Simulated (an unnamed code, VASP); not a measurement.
## BiTeI in two plane-wave programs

Aim: how closely do two programs agree when they are given the same cell, functional and k mesh? The cell comes out of the VASP series on this material, whose earlier steps may have relaxed, scaled or displaced it; both programs get it as it stands.

Program: the unnamed code. Level of theory: plane waves, with VASP 6.6.1 beside it; relaxation of cell and atoms at PBEsol and relaxation of cell and atoms at PBEsol with D3(BJ). Results are calculated unless marked as measured.

**1. Set-up**

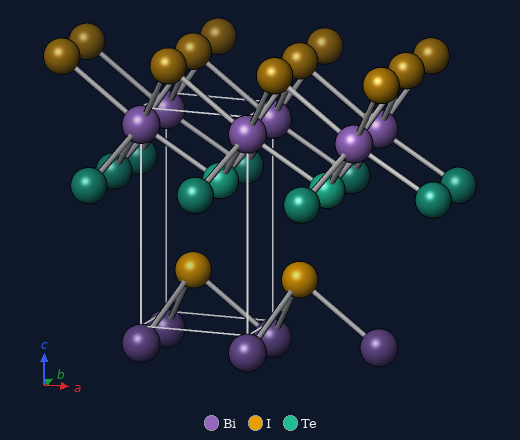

The starting structure, seen slightly off an axis (bismuth purple, iodine orange, tellurium teal). 2×1×1 cells are drawn. Some periodic images of atoms are drawn too.

Structure file:

```
Bi I Te
1.0
     4.33912    0.00000    0.00000
    -2.16956    3.75779    0.00000
     0.00000    0.00000    6.83234
Bi I Te
1 1 1
Direct
  0.00000 0.00000 0.92124
  0.33333 0.66667 0.22625
  0.66667 0.33333 0.67180
```

**2. VASP: relaxation of cell and atoms, PBEsol**

The relaxed volume is the usual yardstick between codes: its relative difference is about their pressure difference at one cell divided by the bulk modulus.

Lines of VASP's logs that name or quote its potential files are left out.

INCAR reads:

```
SYSTEM = BiTeI
PREC = Accurate
ENCUT = 450
EDIFF = 1E-06
NELM = 100
ISMEAR = 0
SIGMA = 0.03
LREAL = .FALSE.
ALGO = Normal
GGA = PS
NBANDS = 20
LORBIT = 11
LWAVE = .FALSE.
LCHARG = .FALSE.
KPAR = 2
IBRION = 2
NSW = 50
ISIF = 3
EDIFFG = -0.004
```

POSCAR reads:

```
BiTeI
1.0
    4.3391234150      0.0000000000      0.0000000000
   -2.1695617075      3.7577911076      0.0000000000
    0.0000000000      0.0000000000      6.8323367595
Bi I Te
1 1 1
Direct
    0.0000000000      0.0000000000      0.9212445282
    0.3333333333      0.6666666667      0.2262535664
    0.6666666667      0.3333333333      0.6718018955
```

KPOINTS reads:

```
Automatic mesh
0
Gamma
6 6 4
0 0 0
```

PAW data sets: Bi_d, I and Te (PBE family, release 64).

Started as:

```sh
> mpirun -np 2 vasp_std
```

Numbers of over 12 decimals in the logs are rounded to 6 here.

The log of the run:

```text
[banner, memory and clock lines left out]
running    2 mpi-ranks, on    1 nodes
 distrk:  each k-point on    1 cores,    2 groups
 distr:  one band on    1 cores,    1 groups

 POSCAR found type information on POSCAR BiI Te
 POSCAR found :  3 types and       3 ions
|                                                                             |
|               ----> ADVICE to this user running VASP <----                  |
|                                                                             |
|     You enforced a specific xc type in the INCAR file but a different       |
|     [... a line on the potential file left out ...]
|     I HOPE YOU KNOW WHAT YOU ARE DOING!                                     |
|                                                                             |

 LDA part: xc-table for (Slater+PW92), standard interpolation
 POSCAR, INCAR and KPOINTS ok, starting setup
 FFT: planning ... GRIDC
 FFT: planning ... GRID_SOFT
 FFT: planning ... GRID
 WAVECAR not read
 entering main loop
       N       E                     dE             d eps       ncg     rms          rms(c)
DAV:   1     0.198844255271E+03    0.19884E+03   -0.11013E+04   960   0.120E+03
DAV:   2     0.696046925505E+01   -0.19188E+03   -0.18566E+03  1116   0.288E+02
DAV:   3    -0.102640402021E+02   -0.17225E+02   -0.17023E+02  1200   0.954E+01
DAV:   4    -0.107851197888E+02   -0.52108E+00   -0.52075E+00  1240   0.188E+01
DAV:   5    -0.107972990039E+02   -0.12179E-01   -0.12179E-01  1324   0.257E+00    0.536E+00
DAV:   6    -0.106144955333E+02    0.18280E+00   -0.64539E-01  1248   0.458E+00    0.379E+00
DAV:   7    -0.106106197106E+02    0.38758E-02   -0.11752E-01  1136   0.160E+00    0.128E+00
DAV:   8    -0.106107932541E+02   -0.17354E-03   -0.10462E-02  1088   0.703E-01    0.376E-01
DAV:   9    -0.106108082409E+02   -0.14987E-04   -0.12328E-03  1120   0.235E-01    0.125E-01
DAV:  10    -0.106108399225E+02   -0.31682E-04   -0.15734E-04  1116   0.720E-02    0.241E-02
DAV:  11    -0.106108464944E+02   -0.65719E-05   -0.15669E-05  1480   0.229E-02    0.129E-02
DAV:  12    -0.106108466906E+02   -0.19624E-06   -0.90458E-07   712   0.576E-03
   1 F= -.10610847E+02 E0= -.10610847E+02  d E =-.106108E+02
[... from here on, the cycles between the ionic steps are left out ...]
   2 F= -.10610855E+02 E0= -.10610855E+02  d E =-.809334E-05
   3 F= -.10610688E+02 E0= -.10610688E+02  d E =0.158417E-03
   4 F= -.10610844E+02 E0= -.10610844E+02  d E =0.280201E-05
   7 F= -.10610853E+02 E0= -.10610853E+02  d E =-.626994E-05
   8 F= -.10610853E+02 E0= -.10610853E+02  d E =-.662734E-05
   9 F= -.10610857E+02 E0= -.10610857E+02  d E =-.389285E-05
  10 F= -.10610847E+02 E0= -.10610847E+02  d E =0.651875E-05
  11 F= -.10610856E+02 E0= -.10610856E+02  d E =-.227791E-05
  12 F= -.10610858E+02 E0= -.10610858E+02  d E =-.419050E-05
  13 F= -.10610858E+02 E0= -.10610858E+02  d E =-.455820E-05
  14 F= -.10610865E+02 E0= -.10610865E+02  d E =-.734828E-05
  15 F= -.10610726E+02 E0= -.10610726E+02  d E =0.131710E-03
  16 F= -.10610856E+02 E0= -.10610856E+02  d E =0.199433E-05
  17 F= -.10610861E+02 E0= -.10610861E+02  d E =-.336764E-05
  18 F= -.10610863E+02 E0= -.10610863E+02  d E =-.508649E-05
  19 F= -.10610864E+02 E0= -.10610864E+02  d E =-.572881E-05
  20 F= -.10610864E+02 E0= -.10610864E+02  d E =-.603907E-05
 curvature:  -0.02 expect dE=-0.478E-06 dE for cont linesearch -0.213E-06
 ZBRENT: accuracy reached
 trial: gam= 0.00000 g(F)=  0.752E-05 g(S)=  0.172E-04 ort =-0.184E-04 (trialstep = 0.842E+00)
 search vector abs. value=  0.247E-04
 bond charge predicted
       N       E                     dE             d eps       ncg     rms          rms(c)
DAV:   1    -0.106109891193E+02   -0.12496E-03   -0.34702E-03  1260   0.699E-01    0.612E-02
DAV:   2    -0.106108883332E+02    0.10079E-03   -0.19535E-04  1276   0.176E-01    0.270E-02
DAV:   3    -0.106108659923E+02    0.22341E-04   -0.76533E-05  1292   0.977E-02    0.683E-03
DAV:   4    -0.106108662519E+02   -0.25957E-06   -0.25637E-06   776   0.130E-02
  21 F= -.10610866E+02 E0= -.10610866E+02  d E =-.233665E-05
 trial-energy change:   -0.000002  1 .order   -0.000014   -0.000021   -0.000007
 step:   1.2564(harm=  1.2564)  dis= 0.00055  next Energy=   -10.610879 (dE=-0.155E-04)
 reached required accuracy - stopping structural energy minimisation
```

From OUTCAR (step 2):

```text
ion  position               nearest neighbor table
   1  0.000  0.000  0.921-   3 3.03   3 3.03   3 3.03   2 3.26   2 3.26   2 3.26
   2  0.333  0.667  0.226-   1 3.26   1 3.26   1 3.26
   3  0.667  0.333  0.672-   1 3.03   1 3.03   1 3.03

  LATTYP: Found a hexagonal cell.
 ALAT       =     4.3391234150
 C/A-ratio  =     1.5745891753

 Subroutine GETGRP returns: Found  6 space group operations
 (whereof  6 operations were pure point group operations)

The static configuration has the point symmetry C_3v.

 Found     24 irreducible k-points:

   k-points           NKPTS =     24   k-points in BZ     NKDIM =     24   number of bands    NBANDS=     20

   dimension x,y,z NGX =    30 NGY =   30 NGZ =   48
   dimension x,y,z NGXF=    60 NGYF=   60 NGZF=   96

   ENCUT  =  450.0 eV  33.07 Ry    5.75 a.u.   7.51  7.51 11.82*2*pi/ulx,y,z

   NELECT =      28.0000    total number of electrons

 k-points in reciprocal lattice and weights: Automatic mesh
   0.00000000  0.00000000  0.00000000       0.007
   0.16666667  0.00000000  0.00000000       0.042
   0.33333333  0.00000000  0.00000000       0.042
   0.50000000  0.00000000  0.00000000       0.021
   0.16666667  0.16666667  0.00000000       0.042
   0.33333333  0.16666667  0.00000000       0.083
   0.33333333  0.33333333  0.00000000       0.014
   0.00000000  0.00000000  0.25000000       0.014
   0.16666667  0.00000000  0.25000000       0.042
[...]
0.33333333  0.16666667  0.50000000       0.083
   0.33333333  0.33333333  0.50000000       0.014

 average (electrostatic) potential at core
       1-106.1665       2 -90.8371       3 -89.1572

 E-fermi :   4.6059

 k-point     1 :       0.0000    0.0000    0.0000
  band No.  band energies     occupation
    ...
     10       3.0839      2.00000
     11       3.0839      2.00000
     12       3.5618      2.00000
     13       3.5618      2.00000
     14       3.6470      2.00000
     15       6.0262      0.00000
     16       6.5338      0.00000
     17       6.5338      0.00000
     18      10.2659      0.00000
     19      10.6918      0.00000
    ...

 k-point     2 :       0.1667    0.0000    0.0000
  band No.  band energies     occupation
    ...
     10       2.2350      2.00000
     11       2.5335      2.00000
     12       3.7027      2.00000
     13       3.7237      2.00000
     14       4.1846      2.00000
     15       6.0705      0.00000
     16       6.7354      0.00000
     17       6.7420      0.00000
     18       9.8004      0.00000
     19      10.6899      0.00000
    ...

 k-point     3 :       0.3333    0.0000    0.0000
  band No.  band energies     occupation
    ...
     10       1.2820      2.00000
     11       1.9143      2.00000
     12       2.8121      2.00000
     13       3.6530      2.00000
     14       4.0002      2.00000
     15       6.0938      0.00000
     16       6.9340      0.00000
     17       7.8020      0.00000
     18       8.8409      0.00000
     19      11.5072      0.00000
    ...

  Total       -0.0099864     -0.0099864      0.0014101      0.0000000     -0.0000000      0.0000000
  in kB       -0.1435486     -0.1435486      0.0202691      0.0000000     -0.0000000      0.0000000
  external PRESSURE =      -0.0889427 kB  Pullay stress =       0.0000000 kB

  energy-cutoff  :      450.00
  volume of cell :      111.46
      direct lattice vectors                 reciprocal lattice vectors
     4.338904211 -0.000000000  0.000000000     0.230472938  0.133063613 -0.000000000
    -2.169452105  3.757601271 -0.000000000     0.000000000  0.266127225 -0.000000000
     0.000000000  0.000000000  6.836411886    -0.000000000  0.000000000  0.146275563

 POSITION                                       TOTAL-FORCE (eV/Angst)
 -----------------------------------------------------------------------------------
      0.00000      0.00000      6.29806         0.000000      0.000000      0.002476
     -0.00000      2.50507      1.54569        -0.000000     -0.000000     -0.003304
      2.16945      1.25253      4.59374         0.000000      0.000000      0.000827
 -----------------------------------------------------------------------------------
    total drift:                               -0.000000     -0.000000      0.000101

  FREE ENERGIE OF THE ION-ELECTRON SYSTEM (eV)
  ---------------------------------------------------
  free  energy   TOTEN  =       -10.6108662519 eV

  energy  without entropy=      -10.6108662519  energy(sigma->0) =      -10.61086625

 reached required accuracy - stopping structural energy minimisation

 total charge
# of ion       s       p       d       tot
------------------------------------------
    1        1.607   1.101   9.951  12.658
    2        1.520   2.729   0.015   4.265
    3        1.402   1.922   0.022   3.346
--------------------------------------------------
tot          4.528   5.752   9.989  20.269

[... 3 further parts left out ...]
```

CONTCAR:

```
BiTeI
   1.00000000000000
     4.3389042106521742   -0.0000000000000000    0.0000000000000000
    -2.1694521053260871    3.7576012710661542   -0.0000000000000000
     0.0000000000000000    0.0000000000000000    6.8364118861221987
  Bi              I               Te
     1     1     1
Direct
     0.0000000000000000    0.0000000000000000    0.9212520530948345
     0.3333333332999970    0.6666666667000030    0.2260961250849623
     0.6666666667000030    0.3333333332999970    0.6719518119202020
```

**3. The unnamed code: relaxation of cell and atoms, PBEsol**

The unnamed code runs on its default PAW (the set named soft_2) files.

The same cell, functional, mesh and smearing now go to the unnamed code, which takes its cutoff from its data sets.

input.yaml reads:

```yaml
crystal:
  lattice:
    - [4.339123415, 0.0, 0.0]
    - [-2.1695617075, 3.7577911076, 0.0]
    - [0.0, 0.0, 6.8323367595]
  atoms:
    - { symbol: Bi, position: [0.0, 0.0, 0.9212445282] }
    - { symbol: I, position: [0.3333333333, 0.6666666667, 0.2262535664] }
    - { symbol: Te, position: [0.6666666667, 0.3333333333, 0.6718018955] }
hamiltonian:
  xc: pbesol
  pseudopotentials: { kind: paw }
kpoints:
  mp_grid: { grid: [6, 6, 4] }
scf:
  occupations: { method: gaussian, width: 0.03 }
relax:
  f_tol: 0.01
  max_steps: 60
  cell: { stress_tol: 0.05 }
output:
  forces: true
  stress: true
```

Started as:

```sh
> dft run input.yaml --threads 4 --pin off --max-ram 9216MiB --backend cpu --events-out ev --progress --plain --runs-dir out
```

The log of the run:

```text
Engine: dft, aarch64-unknown-linux-gnu
Pseudopotentials: kind: paw
Pseudopotential: Bi, paw, valence charge 15, recommended cutoff 420 eV (normal), Bi.paw
Pseudopotential: I, paw, valence charge 17, recommended cutoff 420 eV (normal), I.paw
Pseudopotential: Te, paw, valence charge 16, recommended cutoff 420 eV (normal), Te.paw
Functional definition: PBEsol
  exchange = pbesol_x
  correlation = pbesol_c
Crystal: 3 atoms, lattice volume = 111.405 Å³
Basis set: ecut = 420 eV, 2201 PW (Γ), exchange–correlation on 60×60×96 points (8 copies of the dense FFT grid, shifted against one another)
Bands: 29, of which v1, the nominal top of the filled ones, is band 24 counted from 1 (23 counted from 0)
Symmetry: 6 space group operations
Space group: P3m1 (ITA 156), of the structure as read, at distance tolerance 4.8e-5 Å
k-points: 24 of 144 (time reversal used)
Non-local potential: Bi, projectors of the file, l = 0: 2, l = 1: 2, l = 2: 2, l = 3: 2
Non-local potential: I, projectors of the file, l = 0: 2, l = 1: 2, l = 2: 2, l = 3: 2
Non-local potential: Te, projectors of the file, l = 0: 2, l = 1: 2, l = 2: 2, l = 3: 2
PAW form: soft (Blöchl's): semilocal exchange-correlation on the pseudo side does not see the compensation charge
PAW frozen core: Bi, regenerated for the run's functional, and the local potential with it (the file was generated under x = pbe(κ = 0.804, μ = 0.219515), c = pbe(β = 0.066725))
PAW frozen core: I, regenerated for the run's functional, and the local potential with it (the file was generated under x = pbe(κ = 0.804, μ = 0.219515), c = pbe(β = 0.066725))
PAW frozen core: Te, regenerated for the run's functional, and the local potential with it (the file was generated under x = pbe(κ = 0.804, μ = 0.219515), c = pbe(β = 0.066725))
PAW one-centre angular grid: Bi, 590 points (default); XC on 64 Gauss nodes
PAW one-centre angular grid: I, 590 points (default); XC on 64 Gauss nodes
PAW one-centre angular grid: Te, 590 points (default); XC on 64 Gauss nodes
Initial density: superposition of atomic densities (neutral atoms: chi_scale 0, normalization atom), corrected by the library's trained network
Initial wavefunctions: pseudopotential atomic-orbital guess
Functional: x = pbesol(κ = 0.804, μ = 0.123457), c = pbesol(β = 0.046)
SCF iter   1: F=—  HF=-26576.843396 eV  |F-HF|=—  |Δ(HF+E_count)|=         —  Δρ=1.99e-3  dr2=7.77e-3  ethr=1.77e-3  ⟨swp⟩=8.3  Hψ=3493  notcnv=0
preconditioner: auto → Resta (q_TF=auto, 2.371 Å⁻¹)  ε∞=3.8  [insulator: Δε(μ)=1.106 eV  Ē_g=8.959 eV  σ=0.030 eV  W_gap=1.00  n_scr=22 (ndim 8)  ℏωp=14.9 eV  f_vac=0.046  D(μ)=0.00/eV (n_scr^D=0)  ε∞_Penn≈3.8]
SCF iter   2: F=—  HF=-26576.839383 eV  |F-HF|=—  |Δ(HF+E_count)|=   4.01e-3  Δρ=1.08e-3  dr2=1.23e-3  ethr=1.62e-5  ⟨swp⟩=2.1  Hψ=1439  notcnv=0  defer=24
SCF iter   3: F=—  HF=-26576.839428 eV  |F-HF|=—  |Δ(HF+E_count)|=   4.54e-5  Δρ=3.26e-4  dr2=1.31e-4  ethr=2.56e-6  ⟨swp⟩=3.0  Hψ=1237  notcnv=0  defer=24
SCF iter   4: F=—  HF=-26576.839470 eV  |F-HF|=—  |Δ(HF+E_count)|=   4.16e-5  Δρ=1.33e-4  dr2=2.52e-5  ethr=2.72e-7  ⟨swp⟩=2.6  Hψ=1085  notcnv=0  defer=24
SCF iter   5: F=—  HF=-26576.839484 eV  |F-HF|=—  |Δ(HF+E_count)|=   1.47e-5  Δρ=2.86e-5  dr2=1.69e-6  ethr=5.24e-8  ⟨swp⟩=2.0  Hψ=830  notcnv=0  defer=24
SCF iter   6: F=—  HF=-26576.839485 eV  |F-HF|=—  |Δ(HF+E_count)|=   6.87e-7  Δρ=1.15e-5  dr2=2.11e-7  ethr=3.52e-9  ⟨swp⟩=2.1  Hψ=1126  notcnv=0  defer=24
SCF iter   7: F=-26576.839485 eV  HF=-26576.839485 eV  |F-HF|=2.86e-8  |Δ(HF+E_count)|=   3.19e-7  Δρ=2.92e-6  dr2=2.00e-8  ethr=2.08e-10  ⟨swp⟩=5.1  Hψ=2607  notcnv=0
SCF 1 converged in 7 iterations: F = -26576.839485 eV  dr2 = 2.00e-8
  greatest PAW one-centre occupation: 0.999 electrons in one spin orbital (limit 2), on the I atom at site 1 (counted from 0), in its partial waves of l = 2
relax step   1: F+E_penalty+E_count = -26576.83948527 eV  Δ(F+E_penalty+E_count) = +0.000e0 eV  max|allowed force component| = 2.257e-2 eV/Å  Δτ_max = 0.0000 Å  P = -0.020 GPa  Ω = 111.405 Å³  (7 SCF iters, dr2 threshold 1.00e-7 eV, accepted)
[...]
relax step   2: F+E_penalty+E_count = -26576.83951301 eV  Δ(F+E_penalty+E_count) = -2.774e-5 eV  max|allowed force component| = 1.697e-2 eV/Å  Δτ_max = 0.0039 Å  P = +0.045 GPa  Ω = 111.407 Å³  energy of the carried Pulay correction = -3.151e-7 eV  (5 SCF iters, dr2 threshold 3.18e-8 eV, accepted)
[...]
relax step   3: F+E_penalty+E_count = -26576.83953861 eV  Δ(F+E_penalty+E_count) = -2.560e-5 eV  max|allowed force component| = 2.623e-3 eV/Å  Δτ_max = 0.0010 Å  P = +0.013 GPa  Ω = 111.495 Å³  energy of the carried Pulay correction = -1.385e-5 eV  (4 SCF iters, dr2 threshold 1.80e-8 eV, accepted)
[...]
relax step   4: F+E_penalty+E_count = -26576.83955070 eV  Δ(F+E_penalty+E_count) = -1.208e-5 eV  max|allowed force component| = 2.649e-3 eV/Å  Δτ_max = 0.0000 Å  P = +0.013 GPa  Ω = 111.495 Å³  stress off target by 3.16e-2 GPa  SCF on the basis re-selected at this cell (its energy is not comparable with the rows above)  (6 SCF iters)
basis re-selected at this cell: Δ(F+E_penalty+E_count) = -1.208e-5 eV, ΔP = -0.000 GPa vs the last step (what re-selecting the basis moved, of the pressure what is left beyond the Pulay correction that the steps carried, after the strain that the cell walked since its last selection, with what the two solves' SCF thresholds leave and, on support functions, any second-order correction that the steps lacked; it is no m [...]
SCF converged after 6 iterations
Free energy (F): -26576.839551 eV
Harris-Foulkes:  -26576.839551 eV  (|F-HF|=0.00e0)
Internal energy: -26576.839551 eV  (E = F + TS)
E sigma→0 (E₀):  -26576.839551 eV
Fermi energy:    7.812765 eV
--- Per-component energies (eV) ---
  E_band       = -774.898472
  E_kinetic    = 671.269579
  E_local      = -4979.879709  (includes V_loc(G=0)·N_el)
  E_nonlocal   = 166.273058
  E_hartree    = 2413.671199
  E_xc         = -401.071078
  E_vxc        = -376.854935  (∫ρ·V_xc dr)
  E_paw        = -19829.646548  (= ΣΔE_a)
  E_vpaw       = -1083.048313  (= ΣTr[D̂ρ^β])
  E_aug_tail   = -0.000622  (compensation charges beyond the density's cutoff)
  E_ewald      = -4618.332139
  E_core_change = 0.876709  (= ΣΔE_core)
  E_smearing   = -0.000000  (= −TS)
  E_closure    = -0.000000  (closes the sum)
  Σ components = -26576.839551   (vs F -26576.839551, Δ=0.00e0)
--- Forces (eV/Å), atoms counted from 1 ---
  atom   1  Bi     0.00000000    -0.00000000     0.00264965
  atom   2  I      0.00000000    -0.00000000    -0.00254111
  atom   3  Te     0.00000000     0.00000000    -0.00010716
  max |Σ_I F_I| component: 1.39e-6 eV/Å
--- Stress (GPa, compression-positive) ---
        0.004145       0.000000       0.000000
        0.000000       0.004145       0.000000
        0.000000       0.000000       0.031620
  P = ⅓ Tr σ = 0.0133 GPa (0.133 kbar)
--- Relaxed structure (3 steps of the walk, 3 accepted, 1 SCFs on fresh bases) ---
  F+E_penalty+E_count = -26576.83955070 eV   max|allowed force component| = 2.649e-3 eV/Å   (the final SCF, on the basis selected at the relaxed cell)
  cell:  # Å, volume = 111.4948 Å³
    - [4.339448, 0, 0.0]
    - [-2.169724, 3.758072, 0]
    - [0.0, 0, 6.836832]
  atoms:
    - { symbol: Bi, position: [0, 0, 0.921140] }
    - { symbol: I, position: [0.333333, 0.666667, 0.225791] }
    - { symbol: Te, position: [0.666667, 0.333333, 0.672370] }
```

Wall time 6.5 s (4 threads of Arm Neoverse V2, shared host); peak memory 0.43 GiB.

**4. Side by side**

Known differences besides the PAW data sets themselves: both relaxations stop at a tolerance, which leaves soft axes loose, and VASP keeps its plane-wave basis; the data sets hold 48 valence electrons in the unnamed code (default PAW (the set named soft_2) files) and 28 in VASP; the cutoff is 420 eV in the unnamed code and 450 eV in VASP; the unnamed code makes its cores anew for this functional, VASP keeps those of its PBE data sets; VASP leaves aspherical gradient terms in its spheres out (LASPH is not set), the unnamed code keeps them; the unnamed code adds a Pulay correction to the stress that steers its cell, VASP none. Total energies have different zeros and are not compared.

Both answers:

| quantity | unnamed code | VASP | difference |
| --- | --- | --- | --- |
| volume (Å³) | 111.49 | 111.46 | +0.03 % |
| edge a after relaxation, in the typed setting (Å) | 4.339 | 4.339 | +0.01 % |
| edge c after relaxation, in the typed setting (Å) | 6.837 | 6.836 | +0.01 % |

The walks stopped with 0.01 GPa left in the unnamed code and -0.01 GPa in VASP; each walk ends within a tolerance, so the volume difference is uncertain by about these residues over the bulk modulus, most in soft cells.

(Part 1 of 2 ends here.)

[Lines on the potential files, build, host, timing and source positions are cut from VASP's logs without a mark.]

[Logs are printed without paths, hosts, clocks, repeated set-up lines and the standing remarks that a program may print on its own settings, such as how far it seeks lower states.]

[Hosts, paths, dates, database ids (printed as entryN), source tags and the programs' standing remarks are cut or masked in the printed files.]
